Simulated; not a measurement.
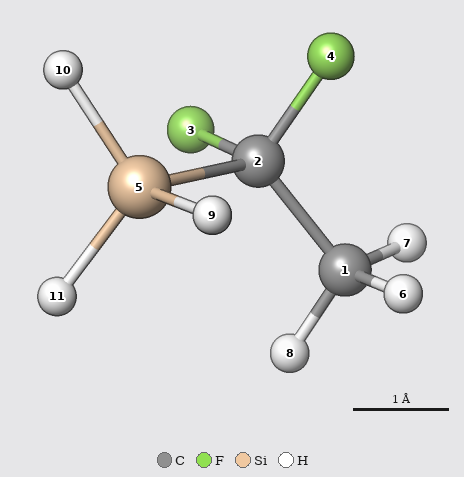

The structure (ball-and-stick view, seen at a tilt; atoms are numbered from 1 in the order of the input).

# Single-point calculation, with input and output: C2H6F2Si

The run: single-point calculation of C2H6F2Si, SMILES CC(F)(F)[SiH3]. Method and program: RKS wB97M-V/cc-pVDZ.

Some settings of this run were made unusual or wrong on purpose. The geometry comes from this level: PBE0-D4/def2-TZVP.

Input file:
```yaml
crystal:
  periodic: [false, false, false]
  atoms:
    - {symbol: C, position_ang: [-0.477459, -1.245817, 0.554161]}
    - {symbol: C, position_ang: [0.353536, -0.399764, -0.367398]}
    - {symbol: F, position_ang: [0.064652, -0.747844, -1.666656]}
    - {symbol: F, position_ang: [1.679483, -0.715677, -0.180998]}
    - {symbol: Si, position_ang: [0.160608, 1.508368, -0.198996]}
    - {symbol: H, position_ang: [-0.230987, -1.023924, 1.593366]}
    - {symbol: H, position_ang: [-0.272453, -2.300030, 0.354335]}
    - {symbol: H, position_ang: [-1.538073, -1.050128, 0.390646]}
    - {symbol: H, position_ang: [0.530274, 1.895867, 1.185426]}
    - {symbol: H, position_ang: [1.053616, 2.161734, -1.183959]}
    - {symbol: H, position_ang: [-1.257796, 1.860214, -0.459327]}
basis:
  gaussian: {orbitals: cc-pVDZ, final_grid: {core_spheres: 1, valence_spheres: 1, degree: 1}}
hamiltonian: {xc: {name: wB97M-V}}
accuracy: high
scf: {lower_state_search: light}
```

Machine: 4 threads of Arm Neoverse V1, 23 GiB of memory available, shared host.

Run as:
```bash
dft run in.yaml --threads 4 --pin off --events-out ev --progress --plain --max-ram 10444MiB
```

Log:
```
Functional definition: wB97M-V
  name "wB97M-V"
  cite "Mardirossian & Head-Gordon, J. Chem. Phys. 144, 214110 (2016) doi:10.1063/1.4952647"
  cite "Becke, J. Chem. Phys. 107, 8554 (1997) doi:10.1063/1.475007"
  cite "Vydrov & Van Voorhis, J. Chem. Phys. 133, 244103 (2010) doi:10.1063/1.3521275"
  # Of w^i u^j: cxij and so on, Table III.
  parameter omega = 0.3/bohr
  parameter cx = 0.15
  parameter cx01 = 1.007
  parameter cx10 = 0.259
  parameter css00 = 0.443
  parameter css04 = -1.437
  parameter css10 = -4.535
  parameter css20 = -3.390
  parameter css43 = 4.278
  parameter cos00 = 1.000
  parameter cos10 = 1.358
  parameter cos20 = 2.924
  parameter cos21 = -8.812
  parameter cos60 = -1.390
  parameter cos61 = 9.142
  parameter b = 6.0
  parameter c = 0.01
  gx(w, u) = 1 - cx + cx01*u + cx10*w
  gss(w, u) = css00 + css04*u^4 + css10*w + css20*w^2 + css43*w^4*u^3
  gos(w, u) = cos00 + cos10*w + (cos20 + cos21*u)*w^2 + (cos60 + cos61*u)*w^6
  exchange = spin_sum(e_x_unif_sr(omega)*gx(b97_w, b97_u_x)) + cx*exact_x_sr(omega) + exact_x_lr(omega)
  correlation = spin_sum(e_c_pw_mod_same_spin*gss(b97_w, b97_u_same))
      + integral(e_c_pw_mod_opposite_spin*gos(b97_w_opposite, b97_u_opposite)) + vv10(b, c)
2496 factors; integrals over basis functions are off by at most 3.7e-9 eV
407 factors; integrals over basis functions are off by at most 2.3e-9 eV
mean field evaluation 1: about -15477.2343 eV, gradient 3.6e1 eV
mean field evaluation 2: about -15478.2382 eV, gradient 3.1e1 eV
mean field evaluation 4: about -15479.7319 eV, gradient 1.4e0 eV
mean field evaluation 8: about -15452.8433 eV, gradient 1.0e1 eV
mean field evaluation 16: about -15453.1974 eV, gradient 1.3e-3 eV
mean field -15453.19735464 eV, -567.8945282298 hartree, gradient 4.7e-8 eV, S^2 0.000000; 0 other end points of the search recorded, 0 dependent functions left out
reference -15453.19738931 eV, -567.8945295037 hartree; 25, 25 occupied and 79, 79 virtual orbitals, 2496 factors
Total energy: -15453.19738931 eV, -567.8945295037 hartree
```

What the run reported:

| quantity | value |
| --- | --- |
| outcome | converged |
| total energy | −15453.1974 eV |
| SCF solution under orbital rotations | stable |
| wall time | 51 s (CPU time 3.4 min) |
| peak memory | 0.49 GiB |

Diagnosis:

The input was spoiled on purpose: grid. The run converged all the same; its numbers are those of the faulty input and shouldn't be used.
